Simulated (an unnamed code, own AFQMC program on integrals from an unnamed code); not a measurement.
# AlSiH (singlet): quantum Monte Carlo beside coupled cluster at distance Si1–Al2 = 3.725 Å, 6-31G

How near does AFQMC come to the top of the ladder for AlSiH (singlet)?

Program: unnamed code, Gaussian basis, and an in-house AFQMC program on its integrals; all values are calculated. Level of theory: 6-31G, frozen cores. These are calculated values, not measurements.

Plan: Full CI; PBE (unrestricted); CCSD(T) on RHF; r2SCAN (unrestricted); PBE0 (unrestricted); B3LYP (unrestricted); Full CI; wB97M-V (unrestricted); B2PLYP (unrestricted); CCSDT(Q) on RHF; CCSDTQ on RHF; Phaseless AFQMC, CISD trial on RHF; Phaseless AFQMC, CISD trial on RHF; Free-projection AFQMC, CISD trial on RHF; UHF; CCSD(T) on UHF; Full CI in the symmetry of the determinant; CCSDT(Q) on UHF; CCSDTQ on UHF; Phaseless AFQMC, CISD trial on UHF; Phaseless AFQMC, CISD trial on UHF; Free-projection AFQMC, CISD trial on UHF.

7 further runs of the same task are left out: 1 for a known fault of the program, 6 that didn't finish.

### 1 What is computed

The geometry derives from a PBE0/def2-TZVP stationary point (not a proven minimum). One bond is set to the value named and the two fragments are kept rigid.

3 atoms, charge 0, spin multiplicity 1.

Atoms are counted from 1 here; the program's logs count them from 0.

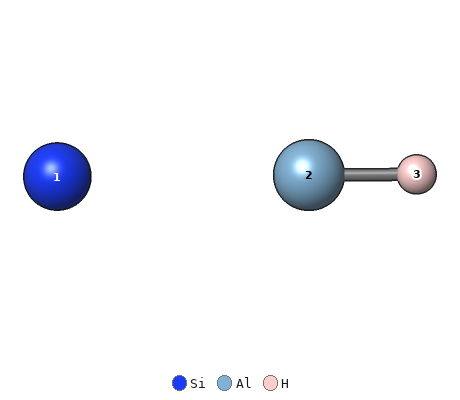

The geometry (silicon blue, aluminium light blue, hydrogen pink); atoms are numbered from 1 in the order of the file.

As a file:

```xyz
3
charge 0, multiplicity 1
Si    0.0000    0.0000    3.0149
Al    0.0000    0.0000   -0.7101
H     0.0000    0.0000   -2.3049
```

### 2 Full CI

Contents of in.yaml:

```yaml
crystal:
  periodic: [false, false, false]
  atoms:
    - {symbol: Si, position_ang: [0.000000, 0.000000, 3.014935]}
    - {symbol: Al, position_ang: [0.000000, 0.000000, -0.710065]}
    - {symbol: H, position_ang: [0.000000, 0.000000, -2.304871]}
basis:
  gaussian: {orbitals: 6-31G}
correlation: {method: fci, electrons: outside_noble_gas}
```

Launch:

```console
dft run in.yaml --threads 1 --pin off --events-out ev --progress --plain --max-ram 16896MiB --backend cuda --devices 0, --max-vram 18GiB
```

The log of the run (excerpt; [...] marks lines left out):

```text
Functional definition: HF
  name "HF"
  cite "Fock, Z. Phys. 61, 126 (1930) doi:10.1007/BF01340294"
  parent pbe
[...]
539 factors; integrals over basis functions are off by at most 5.6e-8 eV
[...]
mean field -14454.81124398 eV, -531.2045153932 hartree, gradient 2.5e-6 eV, S^2 0.000000; 10 other end points of the search recorded, 0 dependent functions left out; unrestricted orbitals would lower it
[...]
unrestricted determinant -14455.84493099 eV, -531.2425026901 hartree, S^2 1.0000
10 core orbitals not correlated: weight in the atoms' cores, before any rotation towards them, 1.000 or more for the frozen orbitals, at most 0.000 for the correlated occupied ones
reference -14454.81124398 eV, -531.2045153932 hartree; 4, 4 occupied and 14, 14 virtual orbitals, 539 factors
state -14457.42943827 eV, -531.3007322588 hartree
Total energy: -14457.42943827 eV, -531.3007322588 hartree
```

It took 23 s on 1 × NVIDIA H100 80GB HBM3 with 1 thread of AMD EPYC 7R13 (Zen 3), shared host; peak host memory 1.5 GiB.

From the report: 2,341,648 determinants, symmetry A1.

### 3 PBE (unrestricted)

Changes to in.yaml since step 2:

```diff
@@ -8,2 +8,4 @@
   gaussian: {orbitals: 6-31G}
-correlation: {method: fci, electrons: outside_noble_gas}
+magnetization: {spin_polarized: true, initial_magnetization: 0}
+hamiltonian: {xc: {name: PBE}}
+output: {orbitals: {seedname: orbitals}}
```

Launch:

```console
dft run in.yaml --threads 1 --pin off --events-out ev --progress --plain --max-ram 5632MiB --backend cpu
```

The log of the run (excerpt; [...] marks lines left out):

```text
Functional definition: PBE
  name "PBE"
  cite "Perdew, Burke & Ernzerhof, Phys. Rev. Lett. 77, 3865 (1996) doi:10.1103/PhysRevLett.77.3865"
  parent pbe
[...]
310 factors; integrals over basis functions are off by at most 1.5e-4 eV
[...]
mean field -14476.85832275 eV, -532.0147305942 hartree, gradient 1.9e-5 eV, S^2 1.000001; 20 other end points of the search recorded, 0 dependent functions left out
reference -14476.85836144 eV, -532.0147320160 hartree; 14, 14 occupied and 14, 14 virtual orbitals, 310 factors
Total energy: -14476.85836144 eV, -532.0147320160 hartree
```

Run time: 4.7 s. Hardware: 1 thread of AMD EPYC 7R13 (Zen 3), shared host; peak memory 1.5 GiB.

From the report: ⟨S²⟩ of the determinant 1.000 (pure singlet: 0.00). The determinant is far from a pure spin state, so its energy mixes those of several spin states (harmless only where they are near-degenerate, as at dissociation).

### 4 CCSD(T) on RHF

Changes to in.yaml since step 3:

```diff
@@ -8,4 +8,3 @@
   gaussian: {orbitals: 6-31G}
-magnetization: {spin_polarized: true, initial_magnetization: 0}
-hamiltonian: {xc: {name: PBE}}
-output: {orbitals: {seedname: orbitals}}
+magnetization: {spin_polarized: false}
+correlation: {method: ccsd_t, electrons: outside_noble_gas, hamiltonian_folder: ham}
```

Launch:

```console
dft run in.yaml --threads 1 --pin off --events-out ev --progress --plain --max-ram 16896MiB --backend cuda --devices 0, --max-vram 18GiB
```

The log of the run (excerpt; [...] marks lines left out):

```text
Functional definition: HF
  name "HF"
  cite "Fock, Z. Phys. 61, 126 (1930) doi:10.1007/BF01340294"
  parent pbe
[...]
310 factors; integrals over basis functions are off by at most 1.5e-4 eV
[...]
mean field -14454.81118548 eV, -531.2045132436 hartree, gradient 1.9e-6 eV, S^2 0.000000; 11 other end points of the search recorded, 0 dependent functions left out; unrestricted orbitals would lower it
[...]
reference -14454.81118548 eV, -531.2045132436 hartree; 4, 4 occupied and 14, 14 virtual orbitals, 310 factors
second order -1.48044187 eV of doubles, -0.00000000 eV of singles
cycle   1  -2.39495021 eV  change    1.4e-3 eV  update   8.2e-3
[...]
cycle  21  -2.41846706 eV  change    1.2e-6 eV  update   2.1e-6
perturbative correction -0.06429872 eV, -0.0023629345 hartree
Total energy: -14457.29395127 eV, -531.2957532033 hartree
```

It took 7 s on 1 × NVIDIA H100 80GB HBM3 with 1 thread of AMD EPYC 7R13 (Zen 3), shared host; peak host memory 1.5 GiB.

From the report: correlation -2.4828 eV; T1 0.049; largest double amplitude 0.17.

This run also writes the integrals to the folder ham.

### 5 r2SCAN (unrestricted)

Changes to in.yaml since step 4:

```diff
@@ -8,3 +8,3 @@
   gaussian: {orbitals: 6-31G}
-magnetization: {spin_polarized: false}
-correlation: {method: ccsd_t, electrons: outside_noble_gas, hamiltonian_folder: ham}
+magnetization: {spin_polarized: true, initial_magnetization: 0}
+hamiltonian: {xc: {name: r2SCAN}}
```

Launch:

```console
dft run in.yaml --threads 1 --pin off --events-out ev --progress --plain --max-ram 5632MiB --backend cpu
```

The log of the run (excerpt; [...] marks lines left out):

```text
Functional definition: r2SCAN
  name "r2SCAN"
  cite "Furness, Kaplan, Ning, Perdew & Sun, J. Phys. Chem. Lett. 11, 8208 (2020) doi:10.1021/acs.jpclett.0c02405"
  cite "Furness, Kaplan, Ning, Perdew & Sun, J. Phys. Chem. Lett. 11, 9248 (2020) doi:10.1021/acs.jpclett.0c03077"
  parent r2scan
[...]
310 factors; integrals over basis functions are off by at most 1.5e-4 eV
[...]
mean field -14482.87341804 eV, -532.2357812688 hartree, gradient 1.8e-5 eV, S^2 1.000002; 16 other end points of the search recorded, 0 dependent functions left out
reference -14482.87343354 eV, -532.2357818383 hartree; 14, 14 occupied and 14, 14 virtual orbitals, 310 factors
Total energy: -14482.87343354 eV, -532.2357818383 hartree
```

Wall time 10 s (1 thread of AMD EPYC 7R13 (Zen 3), shared host); peak memory 1.5 GiB.

From the report: ⟨S²⟩ of the determinant 1.000 (pure singlet: 0.00). The determinant is far from a pure spin state, so its energy mixes those of several spin states (harmless only where they are near-degenerate, as at dissociation).

### 6 PBE0 (unrestricted)

Changes to in.yaml since step 5:

```diff
@@ -9,2 +9,3 @@
 magnetization: {spin_polarized: true, initial_magnetization: 0}
-hamiltonian: {xc: {name: r2SCAN}}
+hamiltonian: {xc: {name: PBE0}}
+output: {orbitals: {seedname: orbitals}}
```

Same command.

The log of the run (excerpt; [...] marks lines left out):

```text
Functional definition: PBE0
  name "PBE0"
  cite "Adamo & Barone, J. Chem. Phys. 110, 6158 (1999) doi:10.1063/1.478522"
  cite "Perdew, Burke & Ernzerhof, Phys. Rev. Lett. 77, 3865 (1996) doi:10.1103/PhysRevLett.77.3865"
  parent pbe
[...]
310 factors; integrals over basis functions are off by at most 1.5e-4 eV
[...]
mean field -14478.11149869 eV, -532.0607839603 hartree, gradient 3.5e-6 eV, S^2 1.000000; 12 other end points of the search recorded, 0 dependent functions left out
reference -14478.11152742 eV, -532.0607850162 hartree; 14, 14 occupied and 14, 14 virtual orbitals, 310 factors
Total energy: -14478.11152742 eV, -532.0607850162 hartree
```

Wall time 3.9 s (1 thread of AMD EPYC 7R13 (Zen 3), shared host); peak memory 1.5 GiB.

From the report: ⟨S²⟩ of the determinant 1.000 (pure singlet: 0.00). The determinant is far from a pure spin state, so its energy mixes those of several spin states (harmless only where they are near-degenerate, as at dissociation).

### 7 B3LYP (unrestricted)

Changes to in.yaml since step 6:

```diff
@@ -9,3 +9,2 @@
 magnetization: {spin_polarized: true, initial_magnetization: 0}
-hamiltonian: {xc: {name: PBE0}}
-output: {orbitals: {seedname: orbitals}}
+hamiltonian: {xc: {name: B3LYP}}
```

The command is unchanged.

The log of the run (excerpt; [...] marks lines left out):

```text
Functional definition: B3LYP
  name "B3LYP"
  cite "Stephens, Devlin, Chabalowski & Frisch, J. Phys. Chem. 98, 11623 (1994) doi:10.1021/j100096a001"
  cite "Becke, Phys. Rev. A 38, 3098 (1988) doi:10.1103/PhysRevA.38.3098"
  cite "Lee, Yang & Parr, Phys. Rev. B 37, 785 (1988) doi:10.1103/PhysRevB.37.785"
  cite "Vosko, Wilk & Nusair, Can. J. Phys. 58, 1200 (1980) doi:10.1139/p80-159"
[...]
310 factors; integrals over basis functions are off by at most 1.5e-4 eV
[...]
mean field -14485.89412794 eV, -532.3467903102 hartree, gradient 1.4e-5 eV, S^2 1.000000; 10 other end points of the search recorded, 0 dependent functions left out
reference -14485.89435352 eV, -532.3467986001 hartree; 14, 14 occupied and 14, 14 virtual orbitals, 310 factors
Total energy: -14485.89435352 eV, -532.3467986001 hartree
```

Run time: 3.7 s. Hardware: 1 thread of AMD EPYC 7R13 (Zen 3), shared host; peak memory 1.5 GiB.

From the report: ⟨S²⟩ of the determinant 1.000 (pure singlet: 0.00). The determinant is far from a pure spin state, so its energy mixes those of several spin states (harmless only where they are near-degenerate, as at dissociation).

### 8 Full CI

Contents of in.yaml:

```yaml
hamiltonian:
  integrals:
    folder: ../ham
correlation: {method: fci}
```

Launch:

```console
dft run in.yaml --threads 1 --pin off --events-out ev --progress --plain --max-ram 16896MiB --backend cuda --devices 0, --max-vram 18GiB
```

The log of the run:

```text
Functional definition: HF
  name "HF"
  cite "Fock, Z. Phys. 61, 126 (1930) doi:10.1007/BF01340294"
  parent pbe
  exchange = exact_x
  correlation = 0
reference -14454.81118548 eV, -531.2045132436 hartree; 4, 4 occupied and 14, 14 virtual orbitals, 310 factors
state -14457.42937581 eV, -531.3007299634 hartree
Total energy: -14457.42937581 eV, -531.3007299634 hartree
```

It took 21 s on 1 × NVIDIA H100 80GB HBM3 with 1 thread of AMD EPYC 7R13 (Zen 3), shared host; peak host memory 1.5 GiB.

From the report: 2,341,648 determinants.

### 9 wB97M-V (unrestricted)

Contents of in.yaml:

```yaml
crystal:
  periodic: [false, false, false]
  atoms:
    - {symbol: Si, position_ang: [0.000000, 0.000000, 3.014935]}
    - {symbol: Al, position_ang: [0.000000, 0.000000, -0.710065]}
    - {symbol: H, position_ang: [0.000000, 0.000000, -2.304871]}
basis:
  gaussian: {orbitals: 6-31G}
magnetization: {spin_polarized: true, initial_magnetization: 0}
hamiltonian: {xc: {name: wB97M-V}}
output: {orbitals: {seedname: orbitals}}
```

Launch:

```console
dft run in.yaml --threads 1 --pin off --events-out ev --progress --plain --max-ram 5632MiB --backend cpu
```

The log of the run (excerpt; [...] marks lines left out):

```text
Functional definition: wB97M-V
  name "wB97M-V"
  cite "Mardirossian & Head-Gordon, J. Chem. Phys. 144, 214110 (2016) doi:10.1063/1.4952647"
  cite "Becke, J. Chem. Phys. 107, 8554 (1997) doi:10.1063/1.475007"
  cite "Vydrov & Van Voorhis, J. Chem. Phys. 133, 244103 (2010) doi:10.1063/1.3521275"
  # Of w^i u^j: cxij and so on, Table III.
[...]
  gx(w, u) = 1 - cx + cx01*u + cx10*w
[...]
310 factors; integrals over basis functions are off by at most 1.5e-4 eV
146 factors; integrals over basis functions are off by at most 3.8e-6 eV
[...]
mean field -14483.57124513 eV, -532.2614259413 hartree, gradient 1.7e-5 eV, S^2 1.000000; 6 other end points of the search recorded, 0 dependent functions left out
reference -14483.57128829 eV, -532.2614275275 hartree; 14, 14 occupied and 14, 14 virtual orbitals, 310 factors
Total energy: -14483.57128829 eV, -532.2614275275 hartree
```

Run time: 10 s. Hardware: 1 thread of AMD EPYC 7R13 (Zen 3), shared host; peak memory 1.5 GiB.

From the report: ⟨S²⟩ of the determinant 1.000 (pure singlet: 0.00). The determinant is far from a pure spin state, so its energy mixes those of several spin states (harmless only where they are near-degenerate, as at dissociation).

### 10 B2PLYP (unrestricted)

Changes to in.yaml since step 9:

```diff
@@ -9,3 +9,3 @@
 magnetization: {spin_polarized: true, initial_magnetization: 0}
-hamiltonian: {xc: {name: wB97M-V}}
-output: {orbitals: {seedname: orbitals}}
+hamiltonian: {xc: {name: B2PLYP}}
+correlation: {electrons: outside_noble_gas}
```

Launched as before.

The log of the run (excerpt; [...] marks lines left out):

```text
Functional definition: B2PLYP
  name "B2PLYP"
  cite "Grimme, J. Chem. Phys. 124, 034108 (2006) doi:10.1063/1.2148954"
  cite "Becke, Phys. Rev. A 38, 3098 (1988) doi:10.1103/PhysRevA.38.3098"
  cite "Lee, Yang & Parr, Phys. Rev. B 37, 785 (1988) doi:10.1103/PhysRevB.37.785"
[...]
310 factors; integrals over basis functions are off by at most 1.5e-4 eV
[...]
mean field -14476.97441828 eV, -532.0189970261 hartree, gradient 1.8e-6 eV, S^2 1.000001; 8 other end points of the search recorded, 0 dependent functions left out
10 core orbitals not correlated: weight in the atoms' cores, before any rotation towards them, 1.000 or more for the frozen orbitals, at most 0.000 for the correlated occupied ones
reference -14476.97456019 eV, -532.0190022414 hartree; 4, 4 occupied and 14, 14 virtual orbitals, 310 factors
second order -1.74225931 eV of doubles, -0.00000000 eV of singles
Total energy: -14477.44497021 eV, -532.0362894906 hartree
```

Wall time 1.9 s (1 thread of AMD EPYC 7R13 (Zen 3), shared host); peak memory 1.5 GiB.

From the report: ⟨S²⟩ of the determinant 1.000 (pure singlet: 0.00). The determinant is far from a pure spin state, so its energy mixes those of several spin states (harmless only where they are near-degenerate, as at dissociation).

### 11 CCSDT(Q) on RHF

Changes to in.yaml since step 10:

```diff
@@ -8,4 +8,3 @@
   gaussian: {orbitals: 6-31G}
-magnetization: {spin_polarized: true, initial_magnetization: 0}
-hamiltonian: {xc: {name: B2PLYP}}
-correlation: {electrons: outside_noble_gas}
+magnetization: {spin_polarized: false}
+correlation: {method: ccsdt_q, electrons: outside_noble_gas}
```

Launch:

```console
dft run in.yaml --threads 1 --pin off --events-out ev --progress --plain --max-ram 16896MiB --backend cuda --devices 0, --max-vram 18GiB
```

The log of the run (excerpt; [...] marks lines left out):

```text
Functional definition: HF
  name "HF"
  cite "Fock, Z. Phys. 61, 126 (1930) doi:10.1007/BF01340294"
  parent pbe
[...]
539 factors; integrals over basis functions are off by at most 5.6e-8 eV
[...]
mean field -14454.81124398 eV, -531.2045153932 hartree, gradient 2.5e-6 eV, S^2 0.000000; 10 other end points of the search recorded, 0 dependent functions left out; unrestricted orbitals would lower it
[...]
reference -14454.81124398 eV, -531.2045153932 hartree; 4, 4 occupied and 14, 14 virtual orbitals, 539 factors
second order -1.48047281 eV of doubles, -0.00000000 eV of singles
cycle   1  -1.97133148 eV  change   -4.9e-1 eV  update   8.8e-2
[...]
cycle  47  -2.56393598 eV  change    5.6e-8 eV  update   5.1e-7
perturbative correction -0.03918924 eV, -0.0014401779 hartree
Total energy: -14457.41436920 eV, -531.3001784807 hartree
```

It took 7.5 s on 1 × NVIDIA H100 80GB HBM3 with 1 thread of AMD EPYC 7R13 (Zen 3), shared host; peak host memory 1.5 GiB.

From the report: correlation -2.6031 eV; T1 0.061; largest double amplitude 0.47.

### 12 CCSDTQ on RHF

Changes to in.yaml since step 11:

```diff
@@ -9,2 +9,2 @@
 magnetization: {spin_polarized: false}
-correlation: {method: ccsdt_q, electrons: outside_noble_gas}
+correlation: {method: ccsdtq, electrons: outside_noble_gas}
```

Same command.

The log of the run (excerpt; [...] marks lines left out):

```text
Functional definition: HF
  name "HF"
  cite "Fock, Z. Phys. 61, 126 (1930) doi:10.1007/BF01340294"
  parent pbe
[...]
539 factors; integrals over basis functions are off by at most 5.6e-8 eV
[...]
mean field -14454.81124398 eV, -531.2045153932 hartree, gradient 2.5e-6 eV, S^2 0.000000; 10 other end points of the search recorded, 0 dependent functions left out; unrestricted orbitals would lower it
[...]
reference -14454.81124398 eV, -531.2045153932 hartree; 4, 4 occupied and 14, 14 virtual orbitals, 539 factors
second order -1.48047281 eV of doubles, -0.00000000 eV of singles
cycle   1  -1.97133227 eV  change   -4.9e-1 eV  update   8.8e-2
[...]
cycle  19  -2.61589710 eV  change    1.4e-7 eV  update   2.6e-7
WARN: these amplitudes may be one of several solutions (largest doubles amplitude 0.67, level shift 0.00 eV)
Total energy: -14457.42714108 eV, -531.3006478387 hartree
```

It took 11 s on 1 × NVIDIA H100 80GB HBM3 with 1 thread of AMD EPYC 7R13 (Zen 3), shared host; peak host memory 1.5 GiB.

From the report: correlation -2.6159 eV; T1 0.067; largest double amplitude 0.67. The report flags that the cluster equations may have other roots.

### 13 Phaseless AFQMC, CISD trial on RHF

It reads the integrals that the CCSD(T) run on this determinant wrote.

Launch:

```console
afqmc ham --method phaseless --trial cisd --walkers 4000 --populations 20 --least-time 60 --time-step 0.005 --steps-per-block 50 --equilibration-blocks 40 --max-blocks 4000 --target-error 0.00034 --factor-cut 1e-05 --seed 7936 --release-times 0.24,0.51,0.99,1.62,2.4 --release-step 0.03 --release-every 3 --taylor-order 6
```

The log of the run:

```text
orbitals 18  electrons 4 4  factors 96 of 310
reference energy -531.20451324 Eh
CCSD correlation -0.08887698 Eh in 21 cycles, weight of the determinant in the CISD state 0.7521
energy of the start -531.293391 Eh
 block  time / (1/Eh)  mean weight  energy / Eh
     1     0.250  0.9999  -531.292488
     2     0.500  1.0000  -531.292145
     3     0.750  1.0001  -531.292112
     4     1.000  1.0000  -531.292215
     5     1.250  1.0000  -531.292414
     6     1.500  1.0001  -531.292544
     7     1.750  1.0000  -531.292769
     8     2.000  0.9999  -531.292967
     9     2.250  0.9999  -531.293129
    10     2.500  1.0001  -531.293331
    11     2.750  0.9998  -531.293667
    13     3.250  0.9999  -531.294145
    15     3.750  0.9999  -531.294352
    17     4.250  1.0000  -531.294076
    19     4.750  1.0001  -531.294288
    21     5.250  1.0000  -531.294384
    23     5.750  1.0001  -531.294511
    25     6.250  0.9999  -531.294781
    27     6.750  1.0000  -531.295237
    29     7.250  1.0002  -531.294879
    31     7.750  0.9999  -531.295478
    33     8.250  0.9999  -531.295360
    35     8.750  1.0001  -531.295274
    37     9.250  0.9998  -531.295290
    39     9.750  0.9998  -531.295692
    41    10.250  1.0002  -531.295680
    43    10.750  0.9999  -531.295325
    45    11.250  1.0000  -531.295144
    47    11.750  1.0001  -531.295249
    49    12.250  0.9999  -531.295681
    51    12.750  0.9999  -531.295913
    53    13.250  1.0000  -531.295271
    55    13.750  1.0000  -531.296182
    57    14.250  1.0000  -531.296397
    59    14.750  0.9997  -531.295757
    61    15.250  0.9999  -531.295863
    63    15.750  1.0001  -531.295765
    65    16.250  1.0000  -531.295735
    67    16.750  1.0000  -531.296371
    69    17.250  1.0000  -531.295089
    71    17.750  0.9999  -531.296095
    73    18.250  1.0001  -531.296116
    75    18.750  1.0002  -531.296028
    77    19.250  1.0000  -531.296289
    79    19.750  0.9999  -531.296163
    81    20.250  1.0002  -531.296120
    83    20.750  0.9999  -531.295874
    85    21.250  1.0000  -531.296318
    87    21.750  0.9999  -531.295723
    89    22.250  1.0001  -531.295350
error from the spread of 20 populations
released: time / (1/Eh)  energy / Eh  error  mean overlap
  0.24  -531.296041  0.000139  1.0000
  0.51  -531.296094  0.000116  1.0014
  0.99  -531.296179  0.000118  1.0013
  1.62  -531.296538  0.000150  1.0008
  2.40  -531.296612  0.000153  1.0024
energy -531.295825 +/- 0.000137 Eh
```

Energy -14457.2959 ± 0.0037 eV. Caveats: constraint bias not in the error.

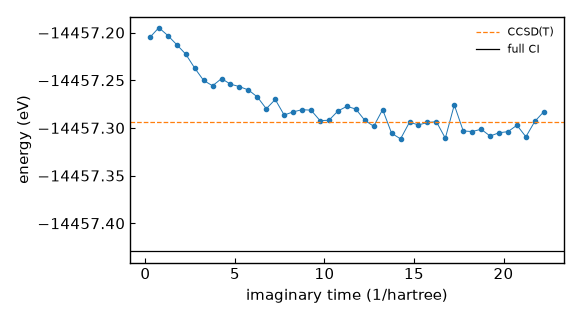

Block energies along the walk.

(Part 1 of 2 ends here.)
